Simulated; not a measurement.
# C2H9BClN: a spread of methods and bases, part 2 of 2

Gaussian basis; the settings change from run to run.

## (8) wB97X-V/pcseg-2

This run has high accuracy.

The input, in.yaml:

```yaml
crystal:
  periodic: [false, false, false]
  atoms:
    - {symbol: C, position_ang: [-1.468518, 0.372911, 0.359209]}
    - {symbol: B, position_ang: [0.041538, 0.341496, -0.162672]}
    - {symbol: C, position_ang: [1.190878, 0.326136, 0.947469]}
    - {symbol: N, position_ang: [0.217652, -1.019617, -1.066911]}
    - {symbol: Cl, position_ang: [0.353855, 1.672355, -1.468921]}
    - {symbol: H, position_ang: [-1.653390, 1.297234, 0.912198]}
    - {symbol: H, position_ang: [-1.686261, -0.452730, 1.049094]}
    - {symbol: H, position_ang: [-2.208426, 0.339200, -0.448316]}
    - {symbol: H, position_ang: [1.156000, 1.247629, 1.533965]}
    - {symbol: H, position_ang: [2.200712, 0.261996, 0.526972]}
    - {symbol: H, position_ang: [1.069813, -0.501436, 1.658459]}
    - {symbol: H, position_ang: [0.079632, -1.858685, -0.509984]}
    - {symbol: H, position_ang: [1.148863, -1.042067, -1.473412]}
    - {symbol: H, position_ang: [-0.455347, -1.013823, -1.828449]}
basis:
  gaussian: {orbitals: pcseg-2}
hamiltonian: {xc: {name: wB97X-V}}
accuracy: high
output: {forces: true}
```

Run with:

```console
> dft run in.yaml --threads 4 --pin off --events-out ev --progress --plain --max-ram 10444MiB
```

Log:

```text
Functional definition: wB97X-V
  name "wB97X-V"
  cite "Mardirossian & Head-Gordon, Phys. Chem. Chem. Phys. 16, 9904 (2014) doi:10.1039/C3CP54374A"
  cite "Becke, J. Chem. Phys. 107, 8554 (1997) doi:10.1063/1.475007"
  cite "Vydrov & Van Voorhis, J. Chem. Phys. 133, 244103 (2010) doi:10.1063/1.3521275"
  parameter omega = 0.3/bohr
  parameter cx = 0.167
  parameter cx1 = 0.603
  parameter cx2 = 1.194
  parameter css0 = 0.556
  parameter css1 = -0.257
  parameter cos0 = 1.219
  parameter cos1 = -1.850
  parameter b = 6.0
  parameter c = 0.01
  exchange = spin_sum(e_x_unif_sr(omega)*poly(b97_u_x, 1 - cx, cx1, cx2)) + cx*exact_x_sr(omega) + exact_x_lr(omega)
  correlation = spin_sum(e_c_pw_same_spin*poly(b97_u_same, css0, css1))
      + integral(e_c_pw_opposite_spin*poly(b97_u_opposite, cos0, cos1)) + vv10(b, c)
5219 factors; integrals over basis functions are off by at most 2.6e-8 eV
555 factors; integrals over basis functions are off by at most 2.3e-9 eV
mean field evaluation 1: about -16903.7185 eV, gradient 6.0e1 eV
mean field evaluation 2: about -16907.3752 eV, gradient 4.4e1 eV
mean field evaluation 4: about -16911.5374 eV, gradient 1.9e0 eV
mean field evaluation 8: about -16911.6415 eV, gradient 2.1e-1 eV
mean field evaluation 16: about -16911.6416 eV, gradient 4.9e-5 eV
mean field -16911.64155737 eV, -621.4913641111 hartree, gradient 1.7e-8 eV, S^2 0.000000; 0 other end points of the search recorded, 0 dependent functions left out
the calculation of the forces begins
reference -16911.64155713 eV, -621.4913641022 hartree; 25, 25 occupied and 255, 255 virtual orbitals, 5219 factors
Total energy: -16911.64155713 eV, -621.4913641022 hartree
Atom 0 at    -1.468518     0.372911     0.359209 Å, force    -0.128114     0.005583     0.058858 eV/Å
Atom 1 at     0.041538     0.341496    -0.162672 Å, force    -0.000353     0.068035     0.007087 eV/Å
Atom 2 at     1.190878     0.326136     0.947469 Å, force     0.091411     0.001655     0.107382 eV/Å
Atom 3 at     0.217652    -1.019617    -1.066911 Å, force     0.016121    -0.135092    -0.083210 eV/Å
Atom 4 at     0.353855     1.672355    -1.468921 Å, force     0.017626     0.089638    -0.072357 eV/Å
Atom 5 at    -1.653390     1.297234     0.912198 Å, force    -0.002235     0.021927     0.009619 eV/Å
Atom 6 at    -1.686261    -0.452730     1.049094 Å, force     0.005272    -0.020957     0.009149 eV/Å
Atom 7 at    -2.208426     0.339200    -0.448316 Å, force    -0.011263    -0.003130    -0.022396 eV/Å
Atom 8 at     1.156000     1.247629     1.533965 Å, force    -0.001265     0.022015     0.009776 eV/Å
Atom 9 at     2.200712     0.261996     0.526972 Å, force     0.019513    -0.003641    -0.015587 eV/Å
Atom 10 at     1.069813    -0.501436     1.658459 Å, force    -0.009362    -0.020694     0.005966 eV/Å
Atom 11 at     0.079632    -1.858685    -0.509984 Å, force    -0.000133    -0.000282     0.000426 eV/Å
Atom 12 at     1.148863    -1.042067    -1.473412 Å, force     0.007367    -0.012655    -0.006084 eV/Å
Atom 13 at    -0.455347    -1.013823    -1.828449 Å, force    -0.004584    -0.012403    -0.008630 eV/Å
Dipole moment:     0.017551    -1.179851    -0.172988 e Å
```

It took 92 s on 4 threads of Intel Xeon Platinum 8259CL at 2.50GHz, shared host; peak memory 3.1 GiB.

Largest force 0.159 eV/Å, dipole 5.73 D.

## (9) r2SCAN50/6-31++G**

This run has charge +1, multiplicity 2, a point charge of 2.00 e beside it, D3(BJ) with three-body dispersion.

Changes to in.yaml since step 8:

```diff
@@ -18,5 +18,6 @@
 basis:
-  gaussian: {orbitals: pcseg-2}
-hamiltonian: {xc: {name: wB97X-V}}
-accuracy: high
+  gaussian: {orbitals: "6-31++G**", point_charges: [{charge: 2.00, position_ang: [6.094, -0.350, -0.198]}]}
+total_charge: 1
+magnetization: {spin_polarized: true, initial_magnetization: 1}
+hamiltonian: {xc: {name: r2SCAN50}, dispersion: d3bjatm}
 output: {forces: true}
```

Launched as before.

Log:

```text
Functional definition: r2SCAN50
  name "r2SCAN50"
  cite "Bursch, Neugebauer, Ehlert & Grimme, J. Chem. Phys. 156, 134105 (2022) doi:10.1063/5.0086040"
  cite "Furness, Kaplan, Ning, Perdew & Sun, J. Phys. Chem. Lett. 11, 8208 (2020) doi:10.1021/acs.jpclett.0c02405"
  cite "Furness, Kaplan, Ning, Perdew & Sun, J. Phys. Chem. Lett. 11, 9248 (2020) doi:10.1021/acs.jpclett.0c03077"
  parent r2scan
  parameter a = 0.5
  parameter k0 = 0.174
  parameter k1 = 0.065
  parameter a1 = 4.9479
  exchange = (1 - a)*r2scan_x(k0 = k0, k1 = k1, a1 = a1) + a*exact_x
  correlation = r2scan_c
1385 factors; integrals over basis functions are off by at most 1.4e-3 eV
mean field evaluation 1: about -16877.1967 eV, gradient 6.0e1 eV
mean field evaluation 2: about -16837.0654 eV, gradient 8.5e1 eV
mean field evaluation 4: about -16893.5817 eV, gradient 7.0e0 eV
mean field evaluation 8: about -16893.9321 eV, gradient 4.0e-1 eV
mean field evaluation 16: about -16893.9439 eV, gradient 3.1e-2 eV
mean field evaluation 32: about -16893.9442 eV, gradient 6.8e-5 eV
mean field -16893.94419486 eV, -620.8409980345 hartree, gradient 1.8e-6 eV, S^2 0.758961; 6 other end points of the search recorded, 0 dependent functions left out
the calculation of the forces begins
reference -16893.94422076 eV, -620.8409989864 hartree; 25, 24 occupied and 128, 129 virtual orbitals, 1385 factors
Total energy: -16894.05814964 eV, -620.8451857953 hartree
Atom 0 at    -1.468518     0.372911     0.359209 Å, force    -2.108168     1.060409     0.580517 eV/Å
Atom 1 at     0.041538     0.341496    -0.162672 Å, force     1.524018    -1.102735    -1.646501 eV/Å
Atom 2 at     1.190878     0.326136     0.947469 Å, force     0.139389     0.496899     1.002231 eV/Å
Atom 3 at     0.217652    -1.019617    -1.066911 Å, force     0.015846     0.559583     0.061403 eV/Å
Atom 4 at     0.353855     1.672355    -1.468921 Å, force    -0.615270    -0.330512     0.951590 eV/Å
Atom 5 at    -1.653390     1.297234     0.912198 Å, force     0.131670    -0.179110    -0.146188 eV/Å
Atom 6 at    -1.686261    -0.452730     1.049094 Å, force     0.699928    -0.009680    -0.250592 eV/Å
Atom 7 at    -2.208426     0.339200    -0.448316 Å, force     0.414311     0.007826     0.079155 eV/Å
Atom 8 at     1.156000     1.247629     1.533965 Å, force     0.027569    -0.222504    -0.085297 eV/Å
Atom 9 at     2.200712     0.261996     0.526972 Å, force    -0.147293    -0.029904    -0.177415 eV/Å
Atom 10 at     1.069813    -0.501436     1.658459 Å, force    -0.167056     0.234104    -0.351097 eV/Å
Atom 11 at     0.079632    -1.858685    -0.509984 Å, force    -0.082041     0.105677    -0.196067 eV/Å
Atom 12 at     1.148863    -1.042067    -1.473412 Å, force    -0.505013    -0.287971     0.022724 eV/Å
Atom 13 at    -0.455347    -1.013823    -1.828449 Å, force     0.085010    -0.327195     0.049106 eV/Å
Dipole moment:    -0.525175    -0.812858    -0.239897 e Å
```

Run time: 25 s. Hardware: 4 threads of Intel Xeon Platinum 8259CL at 2.50GHz, shared host; peak memory 0.62 GiB.

Largest force 2.500 eV/Å, ⟨S²⟩ 0.759.

## (10) B3LYP5/6-31++G**

Options: charge +1, multiplicity 2, atoms shaken by 0.08 Å.

The input, in.yaml:

```yaml
crystal:
  periodic: [false, false, false]
  atoms:
    - {symbol: C, position_ang: [-1.416164, 0.449886, 0.334245]}
    - {symbol: B, position_ang: [-0.035872, 0.330045, -0.194077]}
    - {symbol: C, position_ang: [1.276274, 0.303981, 0.867613]}
    - {symbol: N, position_ang: [0.374728, -1.021551, -0.969451]}
    - {symbol: Cl, position_ang: [0.359924, 1.787054, -1.514165]}
    - {symbol: H, position_ang: [-1.613672, 1.281250, 0.885253]}
    - {symbol: H, position_ang: [-1.601597, -0.369779, 1.084043]}
    - {symbol: H, position_ang: [-2.161524, 0.276377, -0.357695]}
    - {symbol: H, position_ang: [1.129823, 1.083104, 1.444671]}
    - {symbol: H, position_ang: [2.123343, 0.324202, 0.522234]}
    - {symbol: H, position_ang: [1.006918, -0.533956, 1.637666]}
    - {symbol: H, position_ang: [0.027101, -1.717933, -0.492686]}
    - {symbol: H, position_ang: [0.993373, -1.088035, -1.402957]}
    - {symbol: H, position_ang: [-0.373255, -1.103969, -1.830387]}
basis:
  gaussian: {orbitals: "6-31++G**"}
total_charge: 1
magnetization: {spin_polarized: true, initial_magnetization: 1}
hamiltonian: {xc: {name: B3LYP5}}
output: {forces: true}
```

The command is unchanged.

Log:

```text
Functional definition: B3LYP5
  name "B3LYP5"
  cite "Stephens, Devlin, Chabalowski & Frisch, J. Phys. Chem. 98, 11623 (1994) doi:10.1021/j100096a001"
  cite "Becke, Phys. Rev. A 38, 3098 (1988) doi:10.1103/PhysRevA.38.3098"
  cite "Lee, Yang & Parr, Phys. Rev. B 37, 785 (1988) doi:10.1103/PhysRevB.37.785"
  cite "Vosko, Wilk & Nusair, Can. J. Phys. 58, 1200 (1980) doi:10.1139/p80-159"
  parameter a0 = 0.2
  parameter ax = 0.72
  parameter ac = 0.81
  exchange = (1 - a0 - ax)*slater_x + ax*b88_x + a0*exact_x
  correlation = (1 - ac)*vwn5_c + ac*lyp_c
1375 factors; integrals over basis functions are off by at most 1.2e-3 eV
mean field evaluation 1: about -16860.3691 eV, gradient 8.5e1 eV
mean field evaluation 2: about -16801.1916 eV, gradient 1.2e2 eV
mean field evaluation 4: about -16890.4890 eV, gradient 2.0e1 eV
mean field evaluation 8: about -16893.1126 eV, gradient 5.5e-1 eV
mean field evaluation 16: about -16893.3177 eV, gradient 2.7e-2 eV
mean field evaluation 32: about -16893.3177 eV, gradient 9.6e-5 eV
mean field -16893.31770395 eV, -620.8179749182 hartree, gradient 1.8e-5 eV, S^2 0.753522; 2 other end points of the search recorded, 0 dependent functions left out
the calculation of the forces begins
reference -16893.31803009 eV, -620.8179869036 hartree; 25, 24 occupied and 128, 129 virtual orbitals, 1375 factors
Total energy: -16893.31803009 eV, -620.8179869036 hartree
Atom 0 at    -1.416164     0.449886     0.334245 Å, force    -0.184848    -3.489667     2.161137 eV/Å
Atom 1 at    -0.035872     0.330045    -0.194077 Å, force     2.879820     0.380251    -2.410842 eV/Å
Atom 2 at     1.276274     0.303981     0.867613 Å, force    -8.819578    -3.620835     4.026424 eV/Å
Atom 3 at     0.374728    -1.021551    -0.969451 Å, force   -26.036026     7.199542     8.141797 eV/Å
Atom 4 at     0.359924     1.787054    -1.514165 Å, force     0.207528    -0.900765     1.073782 eV/Å
Atom 5 at    -1.613672     1.281250     0.885253 Å, force    -0.558240     2.890667     1.361690 eV/Å
Atom 6 at    -1.601597    -0.369779     1.084043 Å, force     0.261679     0.347838    -0.363976 eV/Å
Atom 7 at    -2.161524     0.276377    -0.357695 Å, force    -1.809040    -0.006161    -1.948218 eV/Å
Atom 8 at     1.129823     1.083104     1.444671 Å, force    -0.600486     4.673976     2.814547 eV/Å
Atom 9 at     2.123343     0.324202     0.522234 Å, force     9.319878    -0.344167    -4.119325 eV/Å
Atom 10 at     1.006918    -0.533956     1.637666 Å, force     0.497824     0.647970    -1.894411 eV/Å
Atom 11 at     0.027101    -1.717933    -0.492686 Å, force    -1.120775    -5.528459     3.834514 eV/Å
Atom 12 at     0.993373    -1.088035    -1.402957 Å, force    24.354067    -2.755200   -14.791330 eV/Å
Atom 13 at    -0.373255    -1.103969    -1.830387 Å, force     1.608196     0.505011     2.114214 eV/Å
Dipole moment:     0.017357    -1.076344    -0.015992 e Å
```

It took 10 s on 4 threads of Intel Xeon Platinum 8259CL at 2.50GHz, shared host; peak memory 0.53 GiB.

Largest force 28.627 eV/Å, ⟨S²⟩ 0.754.

## (11) The runs in one table

| level | charge | multiplicity | geometry | functions | energy (eV) | time |
| --- | --- | --- | --- | --- | --- | --- |
| HF/def2-mTZVPP | 0 | 1 | relaxed | 153 | -16864.347 | 1.1 s |
| rPW86-PBE/6-31G* | 1 | 2 | shaken | 97 | -16910.162 | 5.5 s |
| wB97X/def2-SVP | 0 | 1 | shaken | 119 | -16902.047 | 2.7 s |
| B2PLYP/cc-pVDZ | 0 | 1 | shaken, point charge | 119 | -16890.882 | 9.5 s |
| B2GP-PLYP/ANO-RCC-VTZP | 0 | 1 | relaxed, point charge | 280 | -16945.669 | 11 s |
| r2SCAN0/aug-cc-pVDZ | 0 | 1 | shaken | 200 | -16888.684 | 16 s |
| wB97X-V/pcseg-2 | 0 | 1 | relaxed | 280 | -16911.642 | 92 s |
| r2SCAN50/6-31++G** | 1 | 2 | relaxed, point charge | 153 | -16894.058 | 25 s |
| B3LYP5/6-31++G** | 1 | 2 | shaken | 153 | -16893.318 | 10 s |

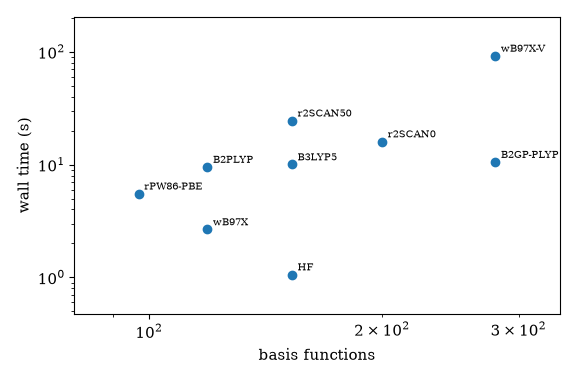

Wall time against the number of basis functions (shared host).

## (12) Results

What follows sums up all 2 parts.

```
                                         quantity                  value
                                             runs                      9
                                         quickest  HF/def2-mTZVPP, 1.1 s
                                          slowest  wB97X-V/pcseg-2, 92 s
spread of total energies, same state and geometry                47.3 eV
```

What this shows: wB97X-V/pcseg-2 took 87 times as long as HF/def2-mTZVPP. The jobs differ in tasks and options as well as level. Total energies at one charge and spin differ by 47 eV between levels, so only differences within one level mean anything. At the PBE0-D4/def2-TZVP geometry and in the same state, runs without warnings or point charges leave forces up to 0.16 eV/Å (wB97X-V/pcseg-2), against 69.4 eV/Å where the atoms were moved.
